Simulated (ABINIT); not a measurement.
**Excitons of CaF2 (Fluorite): kernels and approximations**

How far does the k mesh set the exciton binding of CaF2 (Fluorite)?

Program: ABINIT 10.8.3. Level of theory: PBE and many-body steps on it, plane waves. Results are calculated unless marked as measured.

## (1) Set-up

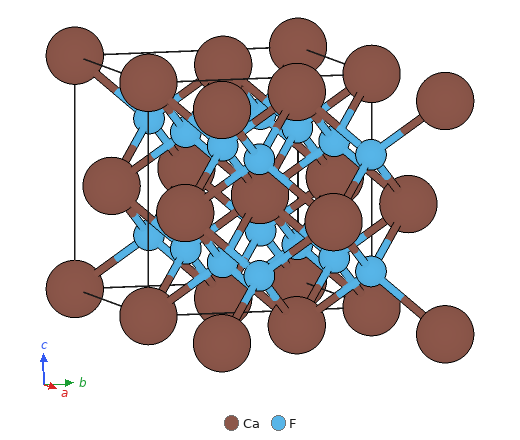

The cell as given, slightly off an axis (calcium brown, fluorine blue). 2×1×1 cells are drawn. This picture shows the conventional cell, with its axes. Some periodic images of atoms are drawn too.

The cell and positions come from the Crystallography Open Database and are kept as given unless a step says otherwise.

## (2) Empty states on the mesh, 4×4×4 mesh, 112 bands

This step: ABINIT 10.8.3; DFT, PBE, plane waves, norm-conserving pseudopotentials.

The sums over transitions need many empty states on a uniform mesh; this step solves for them.

The input, run.abi:

```
acell 3*1.0 Angstrom
rprim 
  0.000000000000 2.731000000000 2.731000000000
  2.731000000000 0.000000000000 2.731000000000
  2.731000000000 2.731000000000 -0.000000000000
ntypat 2
znucl 20 9
natom 3
typat 1 2 2
xred 
  0.000000000000 0.000000000000 0.000000000000
  0.250000000000 0.250000000000 0.250000000000
  0.750000000000 0.750000000000 0.750000000000
pp_dirpath "pseudos"
pseudos "Ca.upf, F.upf"
ecut 36
ngkpt 4 4 4
nshiftk 1
shiftk 0 0 0
kptopt 1
chksymbreak 0
irdden 1
istwfk *1
nband 112
prtvol 0
optdriver 6
gwr_task "HDIAGO"
paral_kgb 0
occopt 1
indata_prefix "in"
outdata_prefix "out"
tmpdata_prefix "tmp"
```

On the command line:

```bash
$ OMP_NUM_THREADS=1 mpirun -n 4 abinit run.abi > log
```

Numbers of over 12 decimals in the logs are rounded to 6 here.

The program printed:

```text
.Version 10.8.3 of ABINIT. v10.8.2 released Aug 2026.

 Symmetries : space group Fm -3 m (#225); Bravais cF (face-center cubic)
[... echo of the input left out ...]
== DATASET  1 ==================================================================
-   mpi_nproc: 4, omp_nthreads: 1 (-1 if OMP is not activated)

--- !DatasetInfo
iteration_state: {dtset: 1, }
dimensions: {natom: 3, nkpt: 8, mband: 112, nsppol: 1, nspinor: 1, nspden: 1, mpw: 2874, }
cutoff_energies: {ecut:  36.0, pawecutdg:  -1.0, }
[...]
Indirect band gap semiconductor
 Fundamental gap:     7.332 (eV)
   VBM:     1.210 (eV) at k: [ 5.0000E-01,  5.0000E-01,  0.0000E+00]
   CBM:     8.542 (eV) at k: [ 0.0000E+00,  0.0000E+00,  0.0000E+00]
 Direct gap:         7.585 (eV) at k: [ 0.0000E+00,  0.0000E+00,  0.0000E+00]

== END DATASET(S) ==============================================================
================================================================================

 -outvars: echo values of variables after computation  --------
           etotal      0.0000000000E+00
            nband         112
             nkpt           8
          spgroup         225
 [... the other variables as echoed above ...]

 Calculation completed.
```

Elapsed: 31 s, on 4 MPI ranks of Arm Neoverse V2, shared host; peak memory 2 GiB.

This step gave:

- gap: 7.332 eV
- k of the valence top: 0.5, 0.5, 0
- k of the conduction bottom: 0, 0, 0
- least direct gap: 7.585 eV
- k points computed: 8
- lowest point of the top converged band, above the valence top: 93.0746 eV

On this mesh the gap is 7.332 eV.

The density comes from a self-consistent run that is not shown.

## (3) Screening, 4×4×4 mesh, 104 bands, screening to 163.3 eV

The RPA dielectric matrix is built and inverted for each q.

This step: RPA screening on PBE, plane waves, norm-conserving pseudopotentials.

Edit run.abi of step 2 so:

```diff
@@ -21,10 +21,11 @@
 chksymbreak 0
-irdden 1
 istwfk *1
-nband 112
-prtvol 0
-optdriver 6
-gwr_task "HDIAGO"
-paral_kgb 0
 occopt 1
+irdwfk 1
+optdriver 3
+nband 104
+ecuteps 6
+inclvkb 2
+awtr 1
+symchi 1
 indata_prefix "in"
```

The program printed:

```text
.Version 10.8.3 of ABINIT. v10.8.2 released Aug 2026.

 Symmetries : space group Fm -3 m (#225); Bravais cF (face-center cubic)
[... echo of the input left out ...]
== DATASET  1 ==================================================================
-   mpi_nproc: 4, omp_nthreads: 1 (-1 if OMP is not activated)

--- !DatasetInfo
iteration_state: {dtset: 1, }
dimensions: {natom: 3, nkpt: 8, mband: 104, nsppol: 1, nspinor: 1, nspden: 1, mpw: 2874, }
cutoff_energies: {ecut:  36.0, pawecutdg:  -1.0, }
[...]
--------------------------------------------------------------------------------
[... chi0 elements left out ...]
 For q-point:  0.000010 0.000020 0.000030
  dielectric constant =   2.1797
  dielectric constant without local fields =   2.3607

  Average fulfillment of the sum rule on Im[epsilon] for q-point    1 :     62.71  [%]
[... wings left out ...]
  q-point number  2        q = ( 0.250000, 0.000000, 0.000000) [r.l.u.]
--------------------------------------------------------------------------------
[... chi0 elements left out ...]
  Average fulfillment of the sum rule on Im[epsilon] for q-point    2 :     72.82  [%]

 [... 6 further q-points ...]
```

Elapsed: 18 s, on 4 MPI ranks; peak memory 0.73 GiB; 72 s of CPU time.

This step gave:

- ε∞ with local fields, on this mesh, along the program's q direction: 2.180
- the same without local fields: 2.361
- plasma frequency: 28.50 eV
- plane waves in the screening matrix: 181

Local fields lower ε∞ by 8 %. On a Γ-centred mesh this coarse the value itself is usually too large, while a short band sum pulls it down.

## (4) Self-energy, 4×4×4 mesh, 104 bands, screening to 163.3 eV

The self-energy is evaluated for the states that the input lists, and the levels follow from it, in one-shot runs by the linearised quasiparticle equation.

This step: G0W0 on PBE, plane waves, norm-conserving pseudopotentials.

Edit run.abi of step 3 so:

```diff
@@ -24,8 +24,17 @@
 irdwfk 1
-optdriver 3
+optdriver 4
 nband 104
+gwcalctyp 0
+ecutsigx 36
+symsigma 1
+nkptgw 2
+kptgw 
+  0.5000000000 0.5000000000 0.0000000000
+  0.0000000000 0.0000000000 0.0000000000
+bdgw 
+  10 14
+  10 15
 ecuteps 6
-inclvkb 2
-awtr 1
-symchi 1
+irdscr 1
+ppmodel 1
 indata_prefix "in"
```

The program printed:

```text
.Version 10.8.3 of ABINIT. v10.8.2 released Aug 2026.

 Symmetries : space group Fm -3 m (#225); Bravais cF (face-center cubic)
[... echo of the input left out ...]
== DATASET  1 ==================================================================
-   mpi_nproc: 4, omp_nthreads: 1 (-1 if OMP is not activated)

--- !DatasetInfo
iteration_state: {dtset: 1, }
dimensions: {natom: 3, nkpt: 8, mband: 104, nsppol: 1, nspinor: 1, nspden: 1, mpw: 2874, }
cutoff_energies: {ecut:  36.0, pawecutdg:  -1.0, }
[...]
Band     E0 <VxcDFT>   SigX SigC(E0)      Z dSigC/dE  Sig(E)    E-E0       E
[...]
14  10.399 -14.763  -7.258  -3.843   0.876  -0.142 -11.557   3.206  13.606
       15  10.399 -14.763  -7.258  -3.843   0.876  -0.142 -11.557   3.206  13.606

== END DATASET(S) ==============================================================
================================================================================

 -outvars: echo values of variables after computation  --------
           etotal      0.0000000000E+00
            nband         104
             nkpt           8
          spgroup         225
 [... the other variables as echoed above ...]

 Calculation completed.
```

The job ended after 6.3 s (4 MPI ranks; peak memory 0.69 GiB).

This step gave:

* G0W0 gap on the points computed: 10.25 eV
* starting gap on the mesh: 7.332 eV
* k of the valence top: 0.5, 0.5, 0
* k of the conduction bottom: 0, 0, 0
* least direct G0W0 gap on the computed points: 10.58 eV

The gap on the mesh goes from 7.33 eV to 10.25 eV, a correction of +2.92 eV.

The gap opens by 2.922 eV; the next steps shift the empty bands rigidly by 2.993 eV, the correction at the start's least direct gap.

## (5) Dielectric constant by perturbation theory

ε∞ sets how strongly the crystal screens. Perturbation theory gives it with local fields and without a sum over empty bands.

This step: DFT, PBE, linear response to an electric field, plane waves, norm-conserving pseudopotentials.

The input, run.abi:

```
acell 3*1.0 Angstrom
rprim 
  0.000000000000 2.731000000000 2.731000000000
  2.731000000000 0.000000000000 2.731000000000
  2.731000000000 2.731000000000 -0.000000000000
ntypat 2
znucl 20 9
natom 3
typat 1 2 2
xred 
  0.000000000000 0.000000000000 0.000000000000
  0.250000000000 0.250000000000 0.250000000000
  0.750000000000 0.750000000000 0.750000000000
pp_dirpath "pseudos"
pseudos "Ca.upf, F.upf"
ecut 36
ngkpt 8 8 8
nshiftk 1
shiftk 0.5 0.5 0.5
chksymbreak 0
ndtset 3
nband 12
occopt 1
istwfk *1
nstep 60
tolwfr1 1e-18
iscf2 -3
rfelfd2 2
kptopt2 2
getwfk2 1
tolwfr2 1e-18
rfelfd3 3
kptopt3 2
getwfk3 1
getddk3 2
tolvrs3 1e-08
rfdir 1 1 1
nqpt2 1
nqpt3 1
qpt 0 0 0
prtwf3 0
prtden 0
optforces1 0
optstress1 0
kptopt1 1
indata_prefix "in"
outdata_prefix "out"
tmpdata_prefix "tmp"
```

The program printed:

```text
.Version 10.8.3 of ABINIT. v10.8.2 released Aug 2026.

 DATASET    1 : space group Fm -3 m (#225); Bravais cF (face-center cubic)
[... echo of the input left out ...]
== DATASET  1 ==================================================================
-   mpi_nproc: 4, omp_nthreads: 1 (-1 if OMP is not activated)

--- !DatasetInfo
iteration_state: {dtset: 1, }
dimensions: {natom: 3, nkpt: 60, mband: 12, nsppol: 1, nspinor: 1, nspden: 1, mpw: 2848, }
cutoff_energies: {ecut:  36.0, pawecutdg:  -1.0, }
[...]
(from electric field response)
   if specified in the inputs, charge neutrality has been imposed
     j1       j2             matrix element
  dir pert dir pert     real part    imaginary part

[...]
2    3   3    5        -0.0000000000         0.0000000000
   3    3   3    5        -1.1847091023         0.0000000000

== END DATASET(S) ==============================================================
================================================================================

 -outvars: echo values of variables after computation  --------
          spgroup         225
 [... the other variables as echoed above ...]

 Calculation completed.
```

Elapsed: 4.8 min, on 4 MPI ranks; peak memory 0.74 GiB; 19 min of CPU time.

The field response gives a mean ε∞ of 2.27, which the model screening below takes as its input.

## (6) Excitons

Light makes an electron and a hole together. The Bethe-Salpeter equation adds their screened attraction and their exchange, in a window of bands around the gap.

This step: Bethe-Salpeter equation on PBE with a scissors shift, plane waves, norm-conserving pseudopotentials.

The input, run.abi:

```
acell 3*1.0 Angstrom
rprim 
  0.000000000000 2.731000000000 2.731000000000
  2.731000000000 0.000000000000 2.731000000000
  2.731000000000 2.731000000000 -0.000000000000
ntypat 2
znucl 20 9
natom 3
typat 1 2 2
xred 
  0.000000000000 0.000000000000 0.000000000000
  0.250000000000 0.250000000000 0.250000000000
  0.750000000000 0.750000000000 0.750000000000
pp_dirpath "pseudos"
pseudos "Ca.upf, F.upf"
ecut 36
ngkpt 4 4 4
nshiftk 1
shiftk 0 0 0
kptopt 1
chksymbreak 0
istwfk *1
occopt 1
irdwfk 1
optdriver 99
bs_calctype 1
mbpt_sciss 2.993 eV
bs_loband 7
nband 15
bs_exchange_term 1
bs_coulomb_term 11
bs_coupling 0
bs_algorithm 1
bs_freq_mesh 0 14 0.1 eV
zcut 0.1 eV
ecuteps 3
ecutwfn 18
inclvkb 2
irdscr 1
indata_prefix "in"
outdata_prefix "out"
tmpdata_prefix "tmp"
```

The program printed:

```text
.Version 10.8.3 of ABINIT. v10.8.2 released Aug 2026.

 Symmetries : space group Fm -3 m (#225); Bravais cF (face-center cubic)
[... echo of the input left out ...]
== DATASET  1 ==================================================================
-   mpi_nproc: 4, omp_nthreads: 1 (-1 if OMP is not activated)

--- !DatasetInfo
iteration_state: {dtset: 1, }
dimensions: {natom: 3, nkpt: 8, mband: 15, nsppol: 1, nspinor: 1, nspden: 1, mpw: 1008, }
cutoff_energies: {ecut:  18.0, pawecutdg:  -1.0, }
electrons: {nelect:   2.40000000E+01, charge:   0.00000000E+00, occopt:   1.00000000E+00, tsmear:   1.00000000E-02, }

 Exciton: Calculation of dielectric properties by solving the Bethe-Salpeter equation
 in frequency domain and reciprocal space on a transitions basis set.
 Based on a program developed by L. Reining, V. Olevano, F. Sottile,
 S. Albrecht, and G. Onida. Incorporated in ABINIT by M. Giantomassi.

.Using double precision arithmetic ; gwpc =  8

[... cell and pseudopotentials left out ...]
--------------------------------------------------------------------------------

 ==== K-mesh for the wavefunctions ====
 Number of points in the irreducible wedge :     8
[... list of points left out ...]
 Together with 48 symmetry operations and time-reversal symmetry
 yields    64 points in the full Brillouin Zone.

 ==== Q-mesh for the screening function ====
 Number of points in the irreducible wedge :     8
[... list of points left out ...]
 Together with 48 symmetry operations and time-reversal symmetry
 yields    64 points in the full Brillouin Zone.

 vcoul_init : cutoff-mode = AUXILIARY_FUNCTION
 q-points for optical limit:   1
     1)      0.000010    0.000020    0.000030
 setmesh: FFT mesh size selected  =    20x   20x   20
          total number of points  =         8000

 ==== Fundamental parameters for the solution of the Bethe-Salpeter equation: ====
 Algorithm: Direct diagonalization.
 Dimension of the v, W matrices,  npweps  = 65
 Cutoff for the wavefunctions,    npwwfn  = 965
 Number of k-points in the IBZ,   nkibz   = 8
 Highest empty band included,     nband   = 15
 === Spin UP ===
 Number of resonant transitions          1152
 Lowest occupied state                   7
 Highest occupied state                  12
 Lowest unoccupied state                 13
 Highest unoccupied state                15
 Minimum frequency [eV]           Emin    =   0.00
 Maximum frequency [eV]           Emax    =  14.00
 Frequency step [eV]              dE      =   0.10
 Lorentzian broadening [eV]       eta     =   0.10
 RPA L0 with KS energies and KS wavefunctions
 Scissors operator energy [eV] =          2.99
 Local fields effects (v term) included
 Excitonic effects (W term) included
 Full W_GG' included
 W is read from an external SCR file
 Resonant-only calculation (Hermitian case)

 Calculating epsilon_Macro(q-->0,w), along the following directions:
 q = (  0.948440  0.000000  0.000000) [r.l.u.]
 q = (  0.000000  0.948440  0.000000) [r.l.u.]
 q = (  0.000000  0.000000  0.948440) [r.l.u.]
 q = (  0.000000  0.821374  0.821374) [r.l.u.]
 q = (  0.821374  0.000000  0.821374) [r.l.u.]
 q = (  0.821374  0.821374  0.000000) [r.l.u.]
 Number of electrons calculated from density =   23.9631; Expected =   24.0000
 average of density, n =  0.087167
 r_s =    1.3991
 omega_plasma =   28.4794 [eV]

. Writing resonant excitonic Hamiltonian on file out_BSR; file size=   0.01 [Gb].
 Direct diagonalization of the resonant excitonic Hamiltonian, Matrix size= 1152
. Using LAPACK sequential version.
 Excitonic eigenvalues in eV up to n=   32
   9.07491   9.07607   9.07648   9.51020   9.62213   9.64269   9.69265   9.70231
   9.71996   9.80557   9.88250   9.92704  10.03997  10.06413  10.07808  10.09116
  10.10075  10.11108  10.12226  10.15458  10.16392  10.16496  10.18841  10.19165
  10.19684  10.21209  10.22935  10.23570  10.24116  10.25255  10.28251  10.32787

 First excitonic eigenvalue=    9.07 [eV]
 Last  excitonic eigenvalue=   14.51 [eV]

 GW  direct gap      10.58  0.00 [eV]
 EXC direct gap       9.07  0.00 [eV]
 EXC binding energy   1.50  0.00 [eV]

 Excitonic eigenvalues up to the GW energy gap [eV]
  1 (  9.07  0.00)
  2 (  9.08  0.00)
  3 (  9.08  0.00)
  4 (  9.51  0.00)
  5 (  9.62  0.00)
  6 (  9.64  0.00)
[...]
51 ( 10.55  0.00)
 52 ( 10.56  0.00)
 53 ( 10.57  0.00)

 Macroscopic dielectric function:
 omega [eV] <KS_RPA_nlf>  <GW_RPA_nlf>  <BSE>
   0.0000   1.4620   0.0000   1.3560   0.0000   1.4332   0.0000
   0.1000   1.4620   0.0001   1.3560   0.0000   1.4332   0.0001
   0.2000   1.4622   0.0002   1.3561   0.0001   1.4333   0.0002
   0.3000   1.4624   0.0003   1.3562   0.0001   1.4335   0.0002
   0.4000   1.4627   0.0004   1.3563   0.0002   1.4338   0.0003
   0.5000   1.4632   0.0005   1.3565   0.0002   1.4341   0.0004
   0.6000   1.4637   0.0006   1.3568   0.0003   1.4345   0.0005
   0.7000   1.4643   0.0007   1.3570   0.0003   1.4351   0.0005
   0.8000   1.4650   0.0008   1.3573   0.0003   1.4356   0.0006
   0.9000   1.4658   0.0008   1.3577   0.0004   1.4363   0.0007

 Writing KS-RPA macroscopic dielectric function without local fields to file: out_RPA_NLF_MDF
 Writing GW-RPA macroscopic dielectric function without local fields to file: out_GW_NLF_MDF
 Writing EXC Macroscopic dielectric function to file: out_EXC_MDF

== END DATASET(S) ==============================================================
================================================================================

 -outvars: echo values of variables after computation  --------
           etotal      0.0000000000E+00
            nband          15
             nkpt           8
          spgroup         225
 [... the other variables as echoed above ...]

 Calculation completed.
```

It took 15 s on 4 MPI ranks; peak memory 0.32 GiB; 60 s of CPU time.

Numbers from this step:

- direct gap of the transition levels: 10.58 eV
- transitions in the window: 1152
- first strong exciton (over a fiftieth of the strongest listed): 9.075 eV
- lowest state: 9.075 eV
- binding of the lowest state below the direct gap: 1.503 eV
- Coulomb term of one mesh cell: 1.363 eV

The binding is 1.1 times the screened Coulomb term of one mesh cell (1.36 eV), so it is not shown settled.

The lowest state lies at 9.075 eV, 1.503 eV under the direct gap.

Lines within 3 meV are set at the lowest of them, and the highest group, which the list may cut short, is left out; lines within 3 meV are set at the lowest of them, and the highest group, which the list may cut short, is left out. Lines of the exciton spectrum (strongest = 100):

```tsv
position (eV)	lines merged	oscillator strength, relative
9.075	3	100
9.510	1	0.1
9.622	1	0.0
9.643	1	0.1
9.693	1	0.0
9.702	1	0.1
9.720	1	0.0
9.806	1	0.0
9.883	1	0.0
9.927	1	0.2
10.040	1	0.1
10.064	1	0.2
```

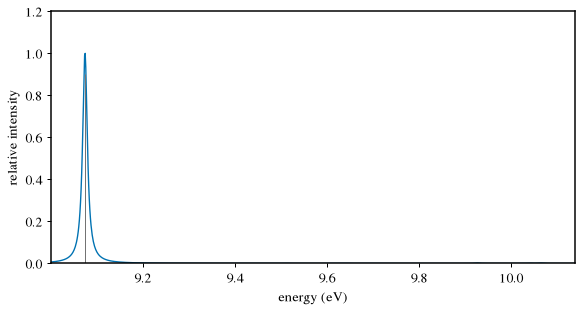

The exciton spectrum, broadened with Lorentzians of width 0.012 eV; bars mark the lines.

The ε₂ has structure finer than the step of the table below, so its rows give means over 0.5 eV, whole bins alone (the curve runs from 0 to 13.9 eV). Peaks (eV: height): BSE 9.10: 3.07, 10.20: 6.70, 11.70: 2.22; no electron-hole interaction 12.10: 2.55, 12.80: 4.16, 13.30: 5.52; Kohn-Sham, no shift 9.10: 2.47, 9.80: 4.16, 10.30: 5.61.

Mean over the three Cartesian directions of q; broadening 0.1 eV; transition window only. Limits: finite bands, cutoff and mesh; coarse k mesh; exciton not shown settled in the k mesh. The ε₂ by photon energy; means over each step:

```tsv
photon energy (eV)	BSE	no electron-hole interaction	Kohn-Sham, no shift
0.5	3.8e-4	2.2e-4	5.0e-4
1.0	7.9e-4	4.2e-4	9.2e-4
1.5	0.00120	6.4e-4	0.00148
2.0	0.00170	8.7e-4	0.00202
2.5	0.00220	0.00113	0.00266
3.0	0.00276	0.00142	0.00339
3.5	0.00345	0.00171	0.0043
4.0	0.00428	0.00206	0.00538
4.5	0.00531	0.00245	0.00678
5.0	0.00662	0.0029	0.00865
5.5	0.00838	0.00346	0.0113
6.0	0.0108	0.00413	0.0154
6.5	0.0144	0.00494	0.0229
7.0	0.0201	0.00598	0.0468
7.5	0.0303	0.00733	0.318
8.0	0.0538	0.00918	0.120
8.5	0.158	0.0118	0.171
9.0	1.50	0.0159	1.30
9.5	0.469	0.0234	1.88
10.0	2.41	0.0480	3.98
10.5	2.48	0.320	3.21
11.0	1.69	0.118	1.79
11.5	1.95	0.175	0.992
12.0	1.74	1.32	0.417
12.5	0.856	1.91	0.0992
13.0	0.545	4.00	0.0410
13.5	0.355	3.17	0.0258
```

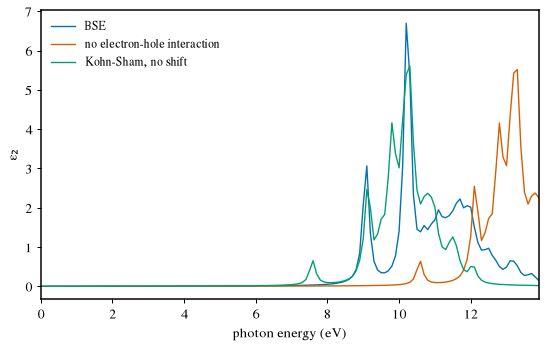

ε₂, plotted against photon energy.

[end of part 1 of 3]

[Paths, hosts, dates, memory and timing lines, banners, echoed tables and standing remarks are left out of the program output.]

[Logs are printed without paths, hosts, clocks, repeated set-up lines and the standing remarks that a program may print on its own settings, such as how far it seeks lower states.]

[Runs of the session that timed out or met a known fault of the program may be left out.]

[Hosts, paths, dates, database ids (printed as entryN), source tags and the programs' standing remarks are cut or masked in the printed files.]

[G0W0 gaps are taken among the corrected bands and points alone; a level outside them can change the order at an edge.]

[Where the unnamed code stands beside ABINIT at settings called matched, ABINIT's density can come from a denser mesh and the files from another edition; pairs whose starting gaps differed by over 0.03 eV were left out, so agreement reads better than it is.]
